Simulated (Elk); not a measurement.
## Which kernel shows the exciton? All-electron spectra of CaS (Oldhamite)

Wanted: ε₂ and ε(0) of CaS (Oldhamite) at five levels, with cost.

Method: PBE with a scissors shift, linear response and BSE, all-electron APW+lo, in Elk 11.2.3 (patched build).

The database entry behind the starting cell differs from later determinations by our own check (0.1 to 0.3 % short, probably kX units), so it need not match the best structure at ambient conditions.

**1. Set-up**

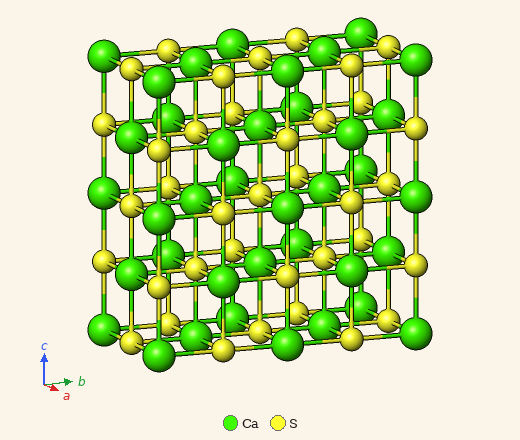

Start, viewed slightly off an axis; calcium green, sulfur yellow. 1×2×2 cells are drawn. This picture shows the conventional cell, with its axes. Some periodic images of atoms are drawn too.

The cell and positions come from the Crystallography Open Database and are kept as given unless a step says otherwise.

**2. Ground state**

Input file elk.in:

```
tasks
  0

xctype
  20

rgkmax
  8.5

gmaxvr
  18.0

lmaxapw
  10

lmaxo
  8

nxlo
  2

lorbcnd
  .true.

autolinengy
  .true.

tshift
  .false.

ngridk
  6 6 6

swidth
  0.0005

maxscl
  80

sppath
  './'

avec
  -0.0000000000 5.3724913723 5.3724913723
  5.3724913723 -0.0000000000 5.3724913723
  5.3724913723 5.3724913723 -0.0000000000

atoms
  2
  'Ca.in'
  1
  0.0000000000 0.0000000000 0.0000000000
  'S.in'
  1
  0.5000000000 0.5000000000 0.5000000000
```

Run with:

```console
> OMP_NUM_THREADS=4 elk > log
```

Numbers of over 12 decimals in the logs are rounded to 6 here.

What it wrote:

```text
┌─────────────────────────┐
│ Elk code version 11.2.3 │
└─────────────────────────┘

All units are atomic (Hartree, Bohr, etc.)

┌─────────────────────────────────────────────────┐
│ Ground-state run starting from atomic densities │
└─────────────────────────────────────────────────┘

Lattice vectors :
  -0.000000000       5.372491372       5.372491372
   5.372491372      -0.000000000       5.372491372
   5.372491372       5.372491372      -0.000000000

Reciprocal lattice vectors :
 -0.5847552720      0.5847552720      0.5847552720
  0.5847552720     -0.5847552720      0.5847552720
  0.5847552720      0.5847552720     -0.5847552720

Unit cell volume      :    310.1395667
Brillouin zone volume :   0.7998018958

Muffin-tin inner radius fraction :   0.1000000000E-01

Nuclei treated as point charges

Species : 1 (Ca)
 parameters loaded from : Ca.in
 name : calcium
 nuclear charge    :   -20.00000000
 electronic charge :    20.00000000
 atomic mass :    73057.72475
 muffin-tin radius :    2.400000000
 number of radial points in muffin-tin :    993
 inner part over the whole radius :   0.9970789793E-02
 number on inner part of muffin-tin    :    698
 approximate nuclear radius :   0.6614485811E-04
 number of mesh points to nuclear radius :    321
 atomic positions (lattice), magnetic fields (Cartesian) :
  1 :   0.00000000  0.00000000  0.00000000    0.00000000  0.00000000  0.00000000

Species : 2 (S)
 parameters loaded from : S.in
 name : sulphur
 nuclear charge    :   -16.00000000
 electronic charge :    16.00000000
 atomic mass :    58450.91931
 muffin-tin radius :    2.200000000
 number of radial points in muffin-tin :    793
 inner part over the whole radius :   0.9890556315E-02
 number on inner part of muffin-tin    :    554
 approximate nuclear radius :   0.6195814986E-04
 number of mesh points to nuclear radius :    251
 atomic positions (lattice), magnetic fields (Cartesian) :
  1 :   0.50000000  0.50000000  0.50000000    0.00000000  0.00000000  0.00000000

Total number of atoms per unit cell :    2
Total muffin-tin volume :    102.5080739
 ratio of muffin-tin to unit cell volume :   0.3305223999

Spin treatment :
 spin-unpolarised

Number of Bravais lattice symmetries :   48
Number of crystal symmetries         :   48
Crystal has inversion symmetry
Real symmetric eigensolver will be used

k-point grid :      6     6     6
k-point offset :    0.000000000       0.000000000       0.000000000
k-point set is reduced with full crystal symmetry group
Total number of k-points :       16

Muffin-tin radius times maximum |G+k| :    8.500000000
 using average radius
Maximum |G+k| for APW functions       :    3.695652174
Maximum (1/2)|G+k|²                   :    6.828922495
Maximum |G| for potential and density :    18.00000000
Constant for pseudocharge density :   11
 order of it for each species :   18  18
[...]
│ Loop number : 1 │
└─────────────────┘

Energies :
 Fermi                       :     0.23256721109633E-01
 sum of occupied eigenvalues :     -623.08873549741
 electron kinetic            :      1087.3171641722
 core electron kinetic       :      1028.8621276004
 Coulomb                     :     -2105.5158419098
 Coulomb potential           :     -1625.5020574489
 nuclear-nuclear             :     -172.41063364112
 electron-nuclear            :     -2244.4026044664
 Hartree                     :      311.29739619778
 Madelung                    :     -1292.7648131853
 xc potential                :     -84.903842220711
 exchange                    :     -60.527633391053
 correlation                 :     -1.448160
 electron entropic           :    -0.10215839619874E-11
 total energy                :     -1080.1744708702

Difference between fixed linearisation and Fermi energies (dlefe) :  -0.1403131062

Density of states at Fermi energy :   0.1999583349E-06
 (states/Hartree/unit cell)

Estimated indirect band gap :   0.1114988320
 from k-point 1 to k-point 13
Estimated direct band gap   :   0.1386264349
 at k-point 13

Charges :
 core                        :    20.00000000
 valence                     :    16.00000000
 interstitial                :    3.132176752
 muffin-tins (core leakage)
  species : 1 (Ca)
   atom 1                    :    18.11060148     ( -0.1989228657E-06)
  species : 2 (S)
   atom 1                    :    14.75722176     (  0.6931909067E-04)
 total in muffin-tins        :    32.86782325
 total calculated charge     :    35.99990604
 total charge                :    36.00000000
 error                       :   0.9396087741E-04

[... loops left out ...]

┌──────────────────┐
│ Loop number : 15 │
└──────────────────┘

Energies :
 Fermi                       :     0.154225
 sum of occupied eigenvalues :     -618.61002874973
 electron kinetic            :      1086.7276363320
 core electron kinetic       :      1028.5188077056
 Coulomb                     :     -2104.5871016602
 Coulomb potential           :     -1625.2642242418
 nuclear-nuclear             :     -172.41063364112
 electron-nuclear            :     -2242.6830788636
 Hartree                     :      310.50661084455
 Madelung                    :     -1291.9549895393
 xc potential                :     -80.073440839882
 exchange                    :     -60.446644809685
 correlation                 :     -1.449770
 electron entropic           :    -0.10219140748256E-11
 total energy                :     -1079.7558802212

Difference between fixed linearisation and Fermi energies (dlefe) :  -0.1448659158

Density of states at Fermi energy :   0.1999583356E-06
 (states/Hartree/unit cell)

Estimated indirect band gap :   0.8625150543E-01
 from k-point 1 to k-point 13
Estimated direct band gap   :   0.1160033995
 at k-point 13

Charges :
 core                        :    20.00000000
 valence                     :    16.00000000
 interstitial                :    3.232552737
 muffin-tins (core leakage)
  species : 1 (Ca)
   atom 1                    :    18.17300621     ( -0.1987713389E-06)
  species : 2 (S)
   atom 1                    :    14.59444105     (  0.7078835354E-04)
 total in muffin-tins        :    32.76744726
 total calculated charge     :    35.99990844
 total charge                :    36.00000000
 error                       :   0.9155550256E-04

┌──────────────────────────────┐
│ Self-consistent loop stopped │
└──────────────────────────────┘

Wrote STATE.OUT
```

It took 9.4 s on 4 threads of Arm Neoverse V1, shared host; peak memory 0.16 GiB.

Gap 2.35 eV, least direct gap 3.16 eV on this mesh.

**3. TB09 potential**

The TB09 potential is fitted to give wider gaps than a GGA at the cost of a density functional; the difference of the two least direct gaps sets the scissors shift.

Edit elk.in of step 2 so:

```diff
@@ -4,3 +4,3 @@
 xctype
-  20
+  100 208 12
 
@@ -18,9 +18,3 @@
 
-nxlo
-  2
-
 lorbcnd
-  .true.
-
-autolinengy
   .true.
@@ -37,3 +31,12 @@
 maxscl
-  80
+  35
+
+mixtype
+  3
+
+epspot
+  1.e-5
+
+epsengy
+  1.0
```

Run with:

```console
> OMP_NUM_THREADS=4 elk > log
```

What it wrote:

```text
┌─────────────────────────┐
│ Elk code version 11.2.3 │
└─────────────────────────┘

All units are atomic (Hartree, Bohr, etc.)

┌─────────────────────────────────────────────────┐
│ Ground-state run starting from atomic densities │
└─────────────────────────────────────────────────┘

Lattice vectors :
  -0.000000000       5.372491372       5.372491372
   5.372491372      -0.000000000       5.372491372
   5.372491372       5.372491372      -0.000000000

Reciprocal lattice vectors :
 -0.5847552720      0.5847552720      0.5847552720
[...]
valence                     :    16.00000000
 interstitial                :    3.131784065
 muffin-tins (core leakage)
  species : 1 (Ca)
   atom 1                    :    18.16437087     ( -0.2007864204E-06)
  species : 2 (S)
   atom 1                    :    14.70384507     (  0.6531488902E-04)
 total in muffin-tins        :    32.86821593
 total calculated charge     :    35.99990838
 total charge                :    36.00000000
 error                       :   0.9162155015E-04

Tran-Blaha '09 constant c :    1.264092678

┌──────────────────────────────┐
│ Self-consistent loop stopped │
└──────────────────────────────┘

Wrote STATE.OUT
[key lines of the parts left out:]
total energy                :     -1017.6570918614
```

It took 31 s on 4 threads; peak memory 0.17 GiB.

Gap 3.41 eV, least direct gap 4.13 eV on this mesh. The potential's own target was not met, but the gap had settled. The shift taken is 0.975 eV.

**4. Shifted mesh for spectra**

Spectra converge faster on a mesh shifted off the symmetry points, so the states are solved again there.

Edit elk.in of step 3 so:

```diff
@@ -4,3 +4,3 @@
 xctype
-  100 208 12
+  20
 
@@ -18,3 +18,9 @@
 
+nxlo
+  2
+
 lorbcnd
+  .true.
+
+autolinengy
   .true.
@@ -25,3 +31,3 @@
 ngridk
-  6 6 6
+  4 4 4
 
@@ -31,12 +37,9 @@
 maxscl
-  35
+  80
 
-mixtype
-  3
+vkloff
+  0.05 0.15 0.25
 
-epspot
-  1.e-5
-
-epsengy
-  1.0
+nempty
+  10
```

Run with:

```console
> OMP_NUM_THREADS=4 elk > log
```

What it wrote:

```text
┌─────────────────────────┐
│ Elk code version 11.2.3 │
└─────────────────────────┘

All units are atomic (Hartree, Bohr, etc.)

┌─────────────────────────────────────────────────┐
│ Ground-state run starting from atomic densities │
└─────────────────────────────────────────────────┘

Lattice vectors :
  -0.000000000       5.372491372       5.372491372
   5.372491372      -0.000000000       5.372491372
   5.372491372       5.372491372      -0.000000000

Reciprocal lattice vectors :
 -0.5847552720      0.5847552720      0.5847552720
[...]
Charges :
 core                        :    20.00000000
 valence                     :    16.00000000
 interstitial                :    3.231582235
 muffin-tins (core leakage)
  species : 1 (Ca)
   atom 1                    :    18.17284108     ( -0.1987710867E-06)
  species : 2 (S)
   atom 1                    :    14.59557668     (  0.7080040529E-04)
 total in muffin-tins        :    32.76841776
 total calculated charge     :    35.99991215
 total charge                :    36.00000000
 error                       :   0.8785103257E-04

┌──────────────────────────────┐
│ Self-consistent loop stopped │
└──────────────────────────────┘

Wrote STATE.OUT
[key lines of the parts left out:]
total energy                :     -1079.7556643182
```

Wall time 24 s (4 threads); peak memory 0.17 GiB; 83 s of CPU time.

Gap 2.43 eV, least direct gap 3.20 eV on this mesh.

**5. Independent particles**

The simplest spectrum: a sum over transitions, no local fields.

Edit elk.in of step 4 so:

```diff
@@ -1,3 +1,4 @@
 tasks
-  0
+  120
+  121
 
@@ -33,8 +34,2 @@
 
-swidth
-  0.0005
-
-maxscl
-  80
-
 vkloff
@@ -44,2 +39,20 @@
   10
+
+swidth
+  0.00551
+
+scissor
+  0.03584
+
+gmaxrf
+  2.5
+
+wplot
+  262 100 0
+  0.0 0.4826
+
+optcomp
+  1 1
+  2 2
+  3 3
```

Run with:

```console
> OMP_NUM_THREADS=4 elk > log
```

What it wrote:

```text
┌─────────────────────────────────┐
│ Elk code version 11.2.3 started │
└─────────────────────────────────┘

Info(readinput): the functional depends on the density's gradient
 muffin-tin radial points multiplied by    2.00000
 (not where nrmtscf is given)

┌────────────────────┐
│ Current task : 120 │
└────────────────────┘

Info(genpmat): 1 of 64 k-points
Info(genpmat): 2 of 64 k-points
[... further progress lines ...]

Info(writepmat):
 momentum matrix elements written to file PMAT.OUT

┌────────────────────┐
│ Current task : 121 │
└────────────────────┘
Info(dielectric): 1 of 64 k-points
Info(dielectric): 2 of 64 k-points
[... further progress lines ...]

Info(dielectric):
 dielectric tensor written to EPSILON_ij.OUT
 optical conductivity written to SIGMA_ij.OUT
 for components
  i = 1, j = 1
  i = 2, j = 2
  i = 3, j = 3

┌──────────────────┐
│ Elk code stopped │
└──────────────────┘
```

Run time: 1.5 s. Hardware: 4 threads; peak memory 0.12 GiB.

ε(0) = 5.02, tallest peak 7.64 at 6.87 eV.

**6. RPA with local fields**

Local fields come in through the Hartree kernel.

Edit elk.in of step 5 so:

```diff
@@ -1,4 +1,3 @@
 tasks
-  120
-  121
+  320
 
@@ -47,3 +46,3 @@
 gmaxrf
-  2.5
+  1.5
 
@@ -57,2 +56,5 @@
   3 3
+
+fxctype
+  1
```

Run with:

```console
> OMP_NUM_THREADS=4 elk > log
```

What it wrote:

```text
┌─────────────────────────────────┐
│ Elk code version 11.2.3 started │
└─────────────────────────────────┘

Info(readinput): the functional depends on the density's gradient
 muffin-tin radial points multiplied by    2.00000
 (not where nrmtscf is given)

┌────────────────────┐
│ Current task : 320 │
└────────────────────┘
Info(tddftlr): 1 of 64 k-points
Info(tddftlr): 2 of 64 k-points
[... further progress lines ...]

Info(tddftlr):
 Dielectric tensor written to EPSILON_TDDFT_ij.OUT
 Inverse written to EPSINV_TDDFT_ij.OUT
 Macroscopic part written to EPSM_TDDFT_ij.OUT
 for components
  i = 1, j = 1
  i = 2, j = 2
  i = 3, j = 3

 Faraday angle parameters Δδ and Δβ written to FARADAY.OUT
 MOKE Kerr angle written to KERR_TDDFT.OUT
 Magnetic linear dichroism (MLD) spectrum written to MLD.OUT

 Note that the q-vector is zero and therefore the head of the
 tensor is a 3 × 3 matrix and the wings are 3 × ngrf matrices

┌──────────────────┐
│ Elk code stopped │
└──────────────────┘
```

Run time: 3.4 s. Hardware: 4 threads; peak memory 0.13 GiB.

ε(0) = 4.44, tallest peak 6.60 at 8.52 eV.

**7. Bootstrap kernel**

The bootstrap kernel is long-ranged and tied to the screening, and can bind an exciton.

Edit elk.in of step 6 so:

```diff
@@ -58,3 +58,3 @@
 fxctype
-  1
+  210
```

Run with:

```console
> OMP_NUM_THREADS=4 elk > log
```

What it wrote:

```text
┌─────────────────────────────────┐
│ Elk code version 11.2.3 started │
└─────────────────────────────────┘

Info(readinput): the functional depends on the density's gradient
 muffin-tin radial points multiplied by    2.00000
 (not where nrmtscf is given)

┌────────────────────┐
│ Current task : 320 │
└────────────────────┘
Info(tddftlr): 1 of 64 k-points
Info(tddftlr): 2 of 64 k-points
[... further progress lines ...]
Info(tddftlr): done 10 bootstrap iterations
 head of matrix v⁻¹⸍² f_xc v⁻¹⸍² :   0.1651752369
  multiplied by -4π gives α :   -2.075653244

Info(tddftlr):
 Dielectric tensor written to EPSILON_TDDFT_ij.OUT
 Inverse written to EPSINV_TDDFT_ij.OUT
 Macroscopic part written to EPSM_TDDFT_ij.OUT
 for components
  i = 1, j = 1
  i = 2, j = 2
  i = 3, j = 3

 Faraday angle parameters Δδ and Δβ written to FARADAY.OUT
 MOKE Kerr angle written to KERR_TDDFT.OUT
 Magnetic linear dichroism (MLD) spectrum written to MLD.OUT

 Note that the q-vector is zero and therefore the head of the
 tensor is a 3 × 3 matrix and the wings are 3 × ngrf matrices

┌──────────────────┐
│ Elk code stopped │
└──────────────────┘
```

Run time: 3.5 s. Hardware: 4 threads; peak memory 0.13 GiB; 12 s of CPU time.

ε(0) = 5.03, tallest peak 8.01 at 5.71 eV.

**8. Adiabatic LDA kernel**

A local kernel lacks the 1/q² term that binds excitons in a solid.

Edit elk.in of step 7 so:

```diff
@@ -58,3 +58,3 @@
 fxctype
-  210
+  3
```

Run with:

```console
> OMP_NUM_THREADS=4 elk > log
```

What it wrote:

```text
┌─────────────────────────────────┐
│ Elk code version 11.2.3 started │
└─────────────────────────────────┘

Info(readinput): the functional depends on the density's gradient
 muffin-tin radial points multiplied by    2.00000
 (not where nrmtscf is given)

┌────────────────────┐
│ Current task : 320 │
└────────────────────┘
Info(tddftlr): 1 of 64 k-points
Info(tddftlr): 2 of 64 k-points
[... further progress lines ...]

Info(tddftlr):
 Dielectric tensor written to EPSILON_TDDFT_ij.OUT
 Inverse written to EPSINV_TDDFT_ij.OUT
 Macroscopic part written to EPSM_TDDFT_ij.OUT
 for components
  i = 1, j = 1
  i = 2, j = 2
  i = 3, j = 3

 Faraday angle parameters Δδ and Δβ written to FARADAY.OUT
 MOKE Kerr angle written to KERR_TDDFT.OUT
 Magnetic linear dichroism (MLD) spectrum written to MLD.OUT

 Note that the q-vector is zero and therefore the head of the
 tensor is a 3 × 3 matrix and the wings are 3 × ngrf matrices

┌──────────────────┐
│ Elk code stopped │
└──────────────────┘
```

Run time: 5.1 s. Hardware: 4 threads; peak memory 0.13 GiB.

ε(0) = 4.60, tallest peak 6.79 at 8.52 eV.

**9. Inverse dielectric matrix**

The static inverse dielectric matrix screens the electron-hole attraction in the next steps.

Edit elk.in of step 8 so:

```diff
@@ -1,3 +1,3 @@
 tasks
-  320
+  180
 
@@ -46,3 +46,3 @@
 gmaxrf
-  1.5
+  2.5
 
@@ -56,5 +56,2 @@
   3 3
-
-fxctype
-  3
```

Run with:

```console
> OMP_NUM_THREADS=4 elk > log
```

What it wrote:

```text
┌─────────────────────────────────┐
│ Elk code version 11.2.3 started │
└─────────────────────────────────┘

Info(readinput): the functional depends on the density's gradient
 muffin-tin radial points multiplied by    2.00000
 (not where nrmtscf is given)

┌────────────────────┐
│ Current task : 180 │
└────────────────────┘

Info(epsinv): 1 of 8 q-points
Info(epsinv): 2 of 8 q-points
[... further progress lines ...]

Info(writeepsinv):
 inverse RPA dielectric function, ϵ⁻¹(G,G',q,w), written to EPSINV.OUT

┌──────────────────┐
│ Elk code stopped │
└──────────────────┘
```

Run time: 44 s. Hardware: 4 threads; peak memory 0.13 GiB.

**10. BSE**

Light makes an electron and a hole together. The Bethe-Salpeter equation adds their screened attraction and their exchange, in a window of bands around the gap.

Edit elk.in of step 9 so:

```diff
@@ -1,3 +1,5 @@
 tasks
-  180
+  185
+  186
+  187
 
@@ -57,2 +59,8 @@
 
+nvbse
+  3
+
+ncbse
+  3
+
 sppath
```

Run with:

```console
> OMP_NUM_THREADS=4 elk > log
```

What it wrote:

```text
┌─────────────────────────────────┐
│ Elk code version 11.2.3 started │
└─────────────────────────────────┘

Info(readinput): the functional depends on the density's gradient
 muffin-tin radial points multiplied by    2.00000
 (not where nrmtscf is given)

┌────────────────────┐
│ Current task : 185 │
└────────────────────┘

Info(writehmlbse): setting up BSE Hamiltonian matrix
Info(hmlxbse): 1 of 64 k-points
Info(hmlxbse): 2 of 64 k-points
[... further progress lines ...]

Info(writehmlbse): BSE Hamiltonian matrix written to HMLBSE.OUT

┌────────────────────┐
│ Current task : 186 │
└────────────────────┘
Info(writeevbse): diagonalising the BSE Hamiltonian matrix

Info(writeevbse):
 BSE eigenvectors and eigenvalues written to EVBSE.OUT
 BSE eigenvalues written to EIGVAL_BSE.OUT

┌────────────────────┐
│ Current task : 187 │
└────────────────────┘

Info(dielectric_bse):
 dielectric tensor written to EPSILON_BSE_ij.OUT
 for components
  i = 1, j = 1
  i = 2, j = 2
  i = 3, j = 3

┌──────────────────┐
│ Elk code stopped │
└──────────────────┘
```

Wall time 39 s (4 threads); peak memory 0.14 GiB.

ε(0) = 4.05, tallest peak 7.64 at 3.71 eV; lowest state 3.571 eV.

The ε₂, BSE has structure finer than the step of the table below, so its rows give means over 1 eV, whole bins alone (the curve runs from 0 to 13.1 eV). Peaks (eV: height): 3.7: 7.64, 4.2: 6.36, 6.2: 6.78.

Broadening 0.15 eV; scissors 0.98 eV from TB09; shifted mesh; transition window only; mean of xx, yy and zz. Limits: finite bands, cutoff and mesh; coarse k mesh; exciton not shown settled in the k mesh. ε₂, BSE against photon energy; means over each step:

```csv
photon energy (eV),"ε₂, BSE"
1,0.0457
2,0.140
3,0.998
4,5.55
5,5.30
6,5.58
7,3.96
8,2.34
9,0.556
10,0.103
11,0.0504
12,0.0314
```

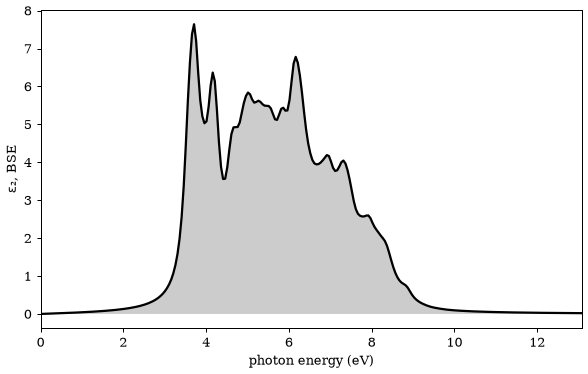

ε₂, BSE, plotted against photon energy.

(Continued in part 2 of 2.)

[Paths, hosts, dates, memory and timing lines, banners, echoed tables and standing remarks are left out of the program output.]

[Logs are printed without paths, hosts, clocks, repeated set-up lines and the standing remarks that a program may print on its own settings, such as how far it seeks lower states.]

[Runs of the session that timed out or met a known fault of the program may be left out.]

[Hosts, paths, dates, database ids (printed as entryN), source tags and the programs' standing remarks are cut or masked in the printed files.]
